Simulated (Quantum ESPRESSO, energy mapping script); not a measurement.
## CrBr2: energy mapping under PBE+U (4.02 eV), QE, GBRV (strain in the xy plane +1.5 %)

Aim: the exchange couplings of CrBr2 from the energies of a few collinear orders, and the ordering temperature that they give.

Program: Quantum ESPRESSO 7.5. Level of theory: PBE with U = 4.02 eV on Cr d, ortho-atomic projectors; plane waves, U on orthogonalised atomic orbitals unless named otherwise, collinear spin, no spin–orbit coupling. Results are calculated unless marked as measured.

**1. The starting structure**

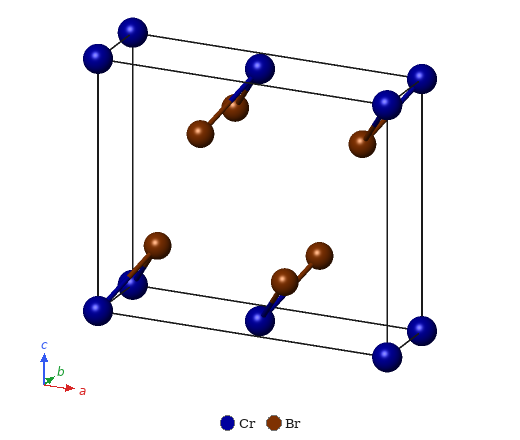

The starting structure, seen slightly off an axis (chromium blue, bromine brown). This picture shows the conventional cell, with its axes. Bonds to atoms that aren't drawn are left out. Some periodic images of atoms are drawn too.

The cell comes from a database of computed structures, and need not be the one that the compound takes in experiment.

This cell differs from the given one by: strain in the xy plane +1.5 %. Atoms follow the cell and are not relaxed.

A Hubbard U penalises fractional filling of the shell. It raises the cost of virtual hops to the neighbours, so couplings that rest on such hops usually weaken. These runs use Quantum ESPRESSO.

**2. Parallel start in cell A (6 atoms)**

The parallel order is the zero of energy for this cell and mesh.

The potential files are GBRV's for PBE; pw.x takes the functional from them.

pw.in

```
&control
  calculation = 'scf'
  prefix = 'pw'
  outdir = './tmp/'
  pseudo_dir = './pseudo/'
  verbosity = 'low'
/
&system
  ibrav = 0
  nat = 6
  ntyp = 2
  ecutwfc = 45
  ecutrho = 360
  nbnd = 44
  occupations = 'smearing'
  smearing = 'fd'
  degauss = 0.00367493
  nspin = 2
  starting_magnetization(1) = 0.2143
/
&electrons
  conv_thr = 1.5e-08
  electron_maxstep = 120
  mixing_beta = 0.3
  mixing_mode = 'plain'
/
ATOMIC_SPECIES
  Cr 51.9961 Cr.upf
  Br 79.9040 Br.upf
CELL_PARAMETERS angstrom
  3.80083903 -1.85852082 0.00000000
  0.73774970 0.00000000 -6.46594600
  3.80083903 5.57556247 0.00000000
ATOMIC_POSITIONS crystal
  Cr 0.00000000 0.00000000 0.00000000
  Cr 0.50000000 0.00000000 0.50000000
  Br 0.96866100 0.76677200 0.32288700
  Br 0.46866100 0.76677200 0.82288700
  Br 0.53133900 0.23322800 0.17711300
  Br 0.03133900 0.23322800 0.67711300
K_POINTS automatic
  6 4 4 0 0 0
HUBBARD {ortho-atomic}
U Cr-3d 4.02
```

Started as:

```
$ OMP_NUM_THREADS=1 mpirun -n 8 pw.x -nk 8 -in pw.in > pw.out
```

What it wrote:

```text
Program PWSCF v.7.5 starts
[...]
unit-cell volume          =    1232.9219 (a.u.)^3
     number of atoms/cell      =            6
[...]
number of electrons       =        56.00
     number of Kohn-Sham states=           44
     kinetic-energy cutoff     =      45.0000  Ry
     charge density cutoff     =     360.0000  Ry
     scf convergence threshold =      1.5E-08
[...]
Exchange-correlation=  SLA  PW   PBX  PBC
[...]
Hubbard projectors: ortho-atomic
     Hubbard parameters of DFT+U (Dudarev formulation) in eV:
[...]
atomic species   magnetization
[...]
2 Sym. Ops., with inversion, found
[...]
number of k points=    52  Fermi-Dirac smearing, width (Ry)=  0.0037
[...]
Number of occupied Hubbard levels =    6.8000
     Atomic wfc used for Hubbard projectors are orthogonalized
[...]
iteration #  1     ecut=    45.00 Ry     beta= 0.30
[...]
Number of occupied Hubbard levels =    8.8498
[...]
total energy              =    -538.42450639 Ry
     estimated scf accuracy    <       0.32048884 Ry
     total magnetization       =     8.00 Bohr mag/cell
     absolute magnetization    =     8.61 Bohr mag/cell
     iteration #  2     ecut=    45.00 Ry     beta= 0.30
[...]
total energy              =    -538.48589747 Ry
     estimated scf accuracy    <       0.07842404 Ry
     total magnetization       =     8.00 Bohr mag/cell
     absolute magnetization    =     8.44 Bohr mag/cell
     iteration #  3     ecut=    45.00 Ry     beta= 0.30
[...]
total energy              =    -538.50621897 Ry
     estimated scf accuracy    <       0.02264377 Ry
     total magnetization       =     8.00 Bohr mag/cell
     absolute magnetization    =     8.54 Bohr mag/cell
     iteration #  4     ecut=    45.00 Ry     beta= 0.30
[...]
total energy              =    -538.51412526 Ry
     estimated scf accuracy    <       0.00748539 Ry
     total magnetization       =     8.00 Bohr mag/cell
     absolute magnetization    =     8.53 Bohr mag/cell
     iteration #  5     ecut=    45.00 Ry     beta= 0.30
[...]
total energy              =    -538.51470904 Ry
     estimated scf accuracy    <       0.00096704 Ry
     total magnetization       =     8.00 Bohr mag/cell
     absolute magnetization    =     8.56 Bohr mag/cell
     iteration #  6     ecut=    45.00 Ry     beta= 0.30
[...]
total energy              =    -538.51490113 Ry
     estimated scf accuracy    <       0.00007929 Ry
     total magnetization       =     8.00 Bohr mag/cell
     absolute magnetization    =     8.58 Bohr mag/cell
     iteration #  7     ecut=    45.00 Ry     beta= 0.30
[...]
total energy              =    -538.51492291 Ry
     estimated scf accuracy    <       0.00002970 Ry
     total magnetization       =     8.00 Bohr mag/cell
     absolute magnetization    =     8.57 Bohr mag/cell
     iteration #  8     ecut=    45.00 Ry     beta= 0.30
[...]
total energy              =    -538.51493297 Ry
     estimated scf accuracy    <       0.00000432 Ry
     total magnetization       =     8.00 Bohr mag/cell
     absolute magnetization    =     8.57 Bohr mag/cell
     iteration #  9     ecut=    45.00 Ry     beta= 0.30
[...]
total energy              =    -538.51493556 Ry
     estimated scf accuracy    <       0.00000239 Ry
     total magnetization       =     8.00 Bohr mag/cell
     absolute magnetization    =     8.57 Bohr mag/cell
     iteration # 10     ecut=    45.00 Ry     beta= 0.30
[...]
total energy              =    -538.51493657 Ry
     estimated scf accuracy    <       0.00000029 Ry
     total magnetization       =     8.00 Bohr mag/cell
     absolute magnetization    =     8.57 Bohr mag/cell
     iteration # 11     ecut=    45.00 Ry     beta= 0.30
[...]
total energy              =    -538.51493699 Ry
     estimated scf accuracy    <       0.00000011 Ry
     total magnetization       =     8.00 Bohr mag/cell
     absolute magnetization    =     8.57 Bohr mag/cell
     iteration # 12     ecut=    45.00 Ry     beta= 0.30
[...]
total energy              =    -538.51493721 Ry
     estimated scf accuracy    <       0.00000005 Ry
     total magnetization       =     8.00 Bohr mag/cell
     absolute magnetization    =     8.57 Bohr mag/cell
     iteration # 13     ecut=    45.00 Ry     beta= 0.30
[...]
Magnetic moment per site  (integrated on atomic sphere of radius R)
     atom   1 (R=0.251)  charge= 12.0907  magn=  3.6341
     atom   2 (R=0.251)  charge= 12.0907  magn=  3.6341
     atom   3 (R=0.251)  charge=  4.9267  magn= -0.0440
     atom   4 (R=0.251)  charge=  4.9267  magn= -0.0440
     atom   5 (R=0.251)  charge=  4.9267  magn= -0.0440
     atom   6 (R=0.251)  charge=  4.9267  magn= -0.0440
     End of self-consistent calculation
     =================== HUBBARD OCCUPATIONS ===================
     ------------------------ ATOM    1 ------------------------
     Tr[ns(  1)] (up, down, total) =   4.21069  0.20036  4.41105
     Atomic magnetic moment for atom   1 =   4.01033
     SPIN  1
     eigenvalues:
       0.266  0.979  0.988  0.988  0.989
     eigenvectors (columns):
       0.000 -0.009 -0.492 -0.000  0.871
      -0.000  0.729  0.593 -0.000  0.342
       0.849  0.000 -0.000  0.528  0.000
      -0.000  0.685 -0.638  0.000 -0.353
      -0.528  0.000 -0.000  0.849  0.000
     occupation matrix ns (before diag.):
       0.989  0.000 -0.000 -0.000  0.000
       0.000  0.983  0.000 -0.005 -0.000
      -0.000  0.000  0.468  0.000  0.324
      -0.000 -0.005  0.000  0.984 -0.000
[...]
SPIN  2
     eigenvalues:
[...]
eigenvectors (columns):
[...]
occupation matrix ns (before diag.):
[...]
------------------------ ATOM    2 ------------------------
     Tr[ns(  2)] (up, down, total) =   4.21069  0.20036  4.41106
     Atomic magnetic moment for atom   2 =   4.01033
     SPIN  1
     eigenvalues:
[...]
eigenvectors (columns):
[...]
occupation matrix ns (before diag.):
[...]
SPIN  2
     eigenvalues:
[...]
eigenvectors (columns):
[...]
occupation matrix ns (before diag.):
       0.016 -0.003  0.000  0.002 -0.000
      -0.003  0.023 -0.000  0.007  0.000
       0.000 -0.000  0.091 -0.000 -0.048
       0.002  0.007 -0.000  0.025  0.000
      -0.000  0.000 -0.048  0.000  0.045
     Number of occupied Hubbard levels =    8.8221
     Number of k-points >= 100: set verbosity='high' to print the bands.
     the Fermi energy is     4.1520 ev
!    total energy              =    -538.51493736 Ry
     estimated scf accuracy    <          9.1E-09 Ry
     smearing contrib. (-TS)   =      -0.00000000 Ry
     internal energy E=F+TS    =    -538.51493736 Ry
     The total energy is F=E-TS. E is the sum of the following terms:
     one-electron contribution =    -348.79676421 Ry
     hartree contribution      =     188.67382064 Ry
     xc contribution           =    -149.85626436 Ry
     ewald contribution        =    -228.66403239 Ry
     Hubbard energy            =       0.12830296 Ry
     total magnetization       =     8.00 Bohr mag/cell
     absolute magnetization    =     8.57 Bohr mag/cell
     convergence has been achieved in  13 iterations
=------------------------------------------------------------------------------=
   JOB DONE.
=------------------------------------------------------------------------------=
```

The job ended after 59 s (8 MPI ranks of Intel Xeon 6975P-C (Granite Rapids), shared host; peak memory 2.2 GiB; 7.9 min of CPU time).

Spin moment in the sphere by atom:

| atom | spin moment in the sphere (μB) |
| --- | --- |
| Cr1 | 3.63 |
| Cr2 | 3.63 |
| Br3 | -0.04 |
| Br4 | -0.04 |
| Br5 | -0.04 |
| Br6 | -0.04 |

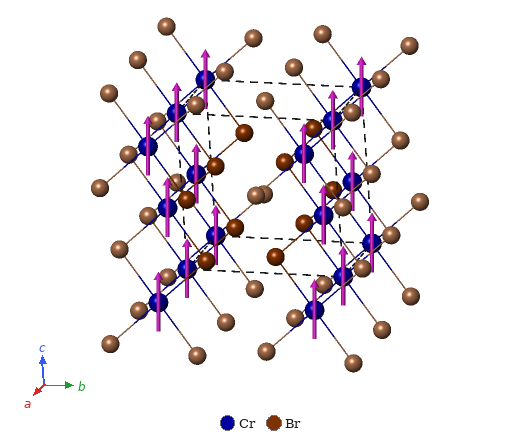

Spin moment in the sphere as arrows, the longest 3.63 μB. Up and down stand for the sign. Arrows give size and sign along the axis of quantisation, drawn up and down the page. 2×1×1 cells are drawn. Some periodic images of atoms are drawn too.

The run ends ferromagnetic.

**3. Run 2 (compensated +−; cell A, 6 atoms)**

This order reverses 2 of the 2 neighbours at 3.72 Å, 2 of the 4 neighbours at 4.23 Å and 0 of the 2 neighbours at 6.51 Å, counted for an average magnetic atom.

pw.in, as its differences from that of step 2:

```diff
@@ -10,6 +10,6 @@
   nat = 6
-  ntyp = 2
+  ntyp = 3
   ecutwfc = 45
   ecutrho = 360
-  nbnd = 44
+  nbnd = 40
   occupations = 'smearing'
@@ -19,2 +19,3 @@
   starting_magnetization(1) = 0.2143
+  starting_magnetization(2) = -0.2143
 /
@@ -27,3 +28,4 @@
 ATOMIC_SPECIES
-  Cr 51.9961 Cr.upf
+  Cr1 51.9961 Cr.upf
+  Cr2 51.9961 Cr.upf
   Br 79.9040 Br.upf
@@ -34,4 +36,4 @@
 ATOMIC_POSITIONS crystal
-  Cr 0.00000000 0.00000000 0.00000000
-  Cr 0.50000000 0.00000000 0.50000000
+  Cr1 0.00000000 0.00000000 0.00000000
+  Cr2 0.50000000 0.00000000 0.50000000
   Br 0.96866100 0.76677200 0.32288700
@@ -43,2 +45,3 @@
 HUBBARD {ortho-atomic}
-U Cr-3d 4.02
+U Cr1-3d 4.02
+U Cr2-3d 4.02
```

What it wrote:

```text
[banner, memory and clock lines left out]
Program PWSCF v.7.5 starts
[...]
unit-cell volume          =    1232.9219 (a.u.)^3
     number of atoms/cell      =            6
[...]
number of electrons       =        56.00
     number of Kohn-Sham states=           40
     kinetic-energy cutoff     =      45.0000  Ry
     charge density cutoff     =     360.0000  Ry
     scf convergence threshold =      1.5E-08
[...]
Exchange-correlation=  SLA  PW   PBX  PBC
[...]
Hubbard projectors: ortho-atomic
     Hubbard parameters of DFT+U (Dudarev formulation) in eV:
[...]
atomic species   magnetization
[...]
2 Sym. Ops., with inversion, found
[...]
number of k points=    52  Fermi-Dirac smearing, width (Ry)=  0.0037
[...]
Number of occupied Hubbard levels =    6.8000
     Atomic wfc used for Hubbard projectors are orthogonalized
[...]
iteration #  1     ecut=    45.00 Ry     beta= 0.30
[...]
Number of occupied Hubbard levels =    8.8644
[...]
total energy              =    -538.42737914 Ry
     estimated scf accuracy    <       0.31539506 Ry
     total magnetization       =     0.00 Bohr mag/cell
     absolute magnetization    =     8.49 Bohr mag/cell
     iteration #  2     ecut=    45.00 Ry     beta= 0.30
[...]
total energy              =    -538.48464287 Ry
     estimated scf accuracy    <       0.08020763 Ry
     total magnetization       =     0.00 Bohr mag/cell
     absolute magnetization    =     8.36 Bohr mag/cell
     iteration #  3     ecut=    45.00 Ry     beta= 0.30
[...]
total energy              =    -538.50475793 Ry
     estimated scf accuracy    <       0.02266537 Ry
     total magnetization       =    -0.00 Bohr mag/cell
     absolute magnetization    =     8.47 Bohr mag/cell
[...]
total energy              =    -538.51476893 Ry
[...]
iteration # 13     ecut=    45.00 Ry     beta= 0.30
[...]
total energy              =    -538.51476908 Ry
     estimated scf accuracy    <       0.00000009 Ry
     total magnetization       =     0.00 Bohr mag/cell
     absolute magnetization    =     8.49 Bohr mag/cell
     iteration # 14     ecut=    45.00 Ry     beta= 0.30
[...]
Magnetic moment per site  (integrated on atomic sphere of radius R)
     atom   1 (R=0.251)  charge= 12.0899  magn=  3.6227
     atom   2 (R=0.251)  charge= 12.0899  magn= -3.6227
     atom   3 (R=0.251)  charge=  4.9269  magn= -0.0089
     atom   4 (R=0.251)  charge=  4.9269  magn=  0.0089
     atom   5 (R=0.251)  charge=  4.9269  magn=  0.0089
     atom   6 (R=0.251)  charge=  4.9269  magn= -0.0089
     End of self-consistent calculation
     =================== HUBBARD OCCUPATIONS ===================
     ------------------------ ATOM    1 ------------------------
     Tr[ns(  1)] (up, down, total) =   4.20920  0.20352  4.41271
     Atomic magnetic moment for atom   1 =   4.00568
     SPIN  1
     eigenvalues:
       0.266  0.979  0.988  0.988  0.989
     eigenvectors (columns):
       0.000 -0.016  0.484 -0.018  0.875
       0.004  0.755 -0.568  0.011  0.328
[...]
occupation matrix ns (before diag.):
[...]
SPIN  2
     eigenvalues:
[...]
eigenvectors (columns):
[...]
occupation matrix ns (before diag.):
[...]
------------------------ ATOM    2 ------------------------
     Tr[ns(  2)] (up, down, total) =   0.20352  4.20920  4.41272
     Atomic magnetic moment for atom   2 =  -4.00568
     SPIN  1
     eigenvalues:
[...]
eigenvectors (columns):
[...]
occupation matrix ns (before diag.):
[...]
SPIN  2
     eigenvalues:
[...]
eigenvectors (columns):
[...]
occupation matrix ns (before diag.):
[...]
-0.000 -0.005 -0.001  0.984  0.001
       0.000  0.001  0.325  0.001  0.786
     Number of occupied Hubbard levels =    8.8254
     Number of k-points >= 100: set verbosity='high' to print the bands.
     the Fermi energy is     3.9738 ev
!    total energy              =    -538.51476920 Ry
     estimated scf accuracy    <          5.2E-09 Ry
     smearing contrib. (-TS)   =      -0.00000000 Ry
     internal energy E=F+TS    =    -538.51476920 Ry
     The total energy is F=E-TS. E is the sum of the following terms:
     one-electron contribution =    -348.78665187 Ry
     hartree contribution      =     188.65939107 Ry
     xc contribution           =    -149.85279366 Ry
     ewald contribution        =    -228.66403239 Ry
     Hubbard energy            =       0.12931766 Ry
     total magnetization       =     0.00 Bohr mag/cell
     absolute magnetization    =     8.49 Bohr mag/cell
     convergence has been achieved in  14 iterations
```

The job ended after 56 s (8 MPI ranks; peak memory 2.2 GiB; 7.5 min of CPU time).

Spin moment in the sphere by atom:

| atom | spin moment in the sphere (μB) |
| --- | --- |
| Cr1 | 3.62 |
| Cr2 | -3.62 |
| Br3 | -0.01 |
| Br4 | 0.01 |
| Br5 | 0.01 |
| Br6 | -0.01 |

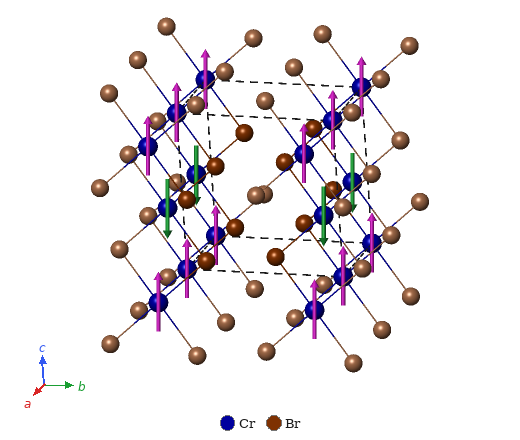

Spin moment in the sphere as arrows, the longest 3.62 μB. Up and down stand for the sign. Arrows give size and sign along the axis of quantisation, drawn up and down the page. The two directions have two colours. 2×1×1 cells are drawn. Some periodic images of atoms are drawn too.

The run ends antiferromagnetic, 1.14 meV a magnetic atom above the parallel order of its cell, a difference that unlike orbital or electronic states can set, not exchange alone.

**4. Parallel start in cell B (6 atoms)**

A new cell needs its own zero of energy.

This run holds the same structure in another cell (a 4.231 → 3.717 Å, b 6.508 → 7.392 Å, c 6.748 → 7.602 Å, α 86.3 → 114.5°, β 81.8 → 90.0°, γ 84.2 → 104.6°).

pw.in

```
&control
  calculation = 'scf'
  prefix = 'pw'
  outdir = './tmp/'
  pseudo_dir = './pseudo/'
  verbosity = 'low'
/
&system
  ibrav = 0
  nat = 6
  ntyp = 2
  ecutwfc = 45
  ecutrho = 360
  nbnd = 44
  occupations = 'smearing'
  smearing = 'fd'
  degauss = 0.00367493
  nspin = 2
  starting_magnetization(1) = 0.2143
/
&electrons
  conv_thr = 1.5e-08
  electron_maxstep = 120
  mixing_beta = 0.3
  mixing_mode = 'plain'
/
ATOMIC_SPECIES
  Cr 51.9961 Cr.upf
  Br 79.9040 Br.upf
CELL_PARAMETERS angstrom
  0.00000000 -3.71704165 0.00000000
  -3.06308933 1.85852082 -6.46594600
  7.60167807 0.00000000 0.00000000
ATOMIC_POSITIONS crystal
  Cr 0.00000000 0.00000000 0.00000000
  Cr 0.50000000 0.00000000 0.50000000
  Br 0.88338600 0.76677200 0.52916000
  Br 0.38338600 0.76677200 0.02916000
  Br 0.61661400 0.23322800 0.97084000
  Br 0.11661400 0.23322800 0.47084000
K_POINTS automatic
  7 7 4 0 0 0
HUBBARD {ortho-atomic}
U Cr-3d 4.02
```

What it wrote:

```text
[banner, memory and clock lines left out]
Program PWSCF v.7.5 starts
[...]
unit-cell volume          =    1232.9219 (a.u.)^3
     number of atoms/cell      =            6
[...]
number of electrons       =        56.00
     number of Kohn-Sham states=           44
     kinetic-energy cutoff     =      45.0000  Ry
     charge density cutoff     =     360.0000  Ry
[...]
The total energy is F=E-TS. E is the sum of the following terms:
     one-electron contribution =    -348.79621829 Ry
     hartree contribution      =     188.67324562 Ry
     xc contribution           =    -149.85622663 Ry
     ewald contribution        =    -228.66403228 Ry
     Hubbard energy            =       0.12829949 Ry
     total magnetization       =     8.00 Bohr mag/cell
     absolute magnetization    =     8.57 Bohr mag/cell
     convergence has been achieved in  13 iterations
[key lines of the parts left out:]
!    total energy              =    -538.51493208 Ry
the Fermi energy is     4.1157 ev
```

It took 63 s on 8 MPI ranks; peak memory 2.3 GiB.

The run ends ferromagnetic. For each magnetic atom its energy differs from the parallel run of the first cell by 0.04 meV, an error that one common reference would have brought in.

[end of part 1 of 2]

[Logs and program files are shortened in this print: banners, set-up blocks, solver, clock and traceback lines can be left out without a mark of their own.]

[Logs are printed without paths, hosts, clocks, repeated set-up lines and the standing remarks that a program may print on its own settings, such as how far it seeks lower states.]

[Hosts, paths, dates, database ids (printed as entryN), source tags and the programs' standing remarks are cut or masked in the printed files.]

[Where a cell is said to come from a database of computed structures, the database is the Materials Project.]
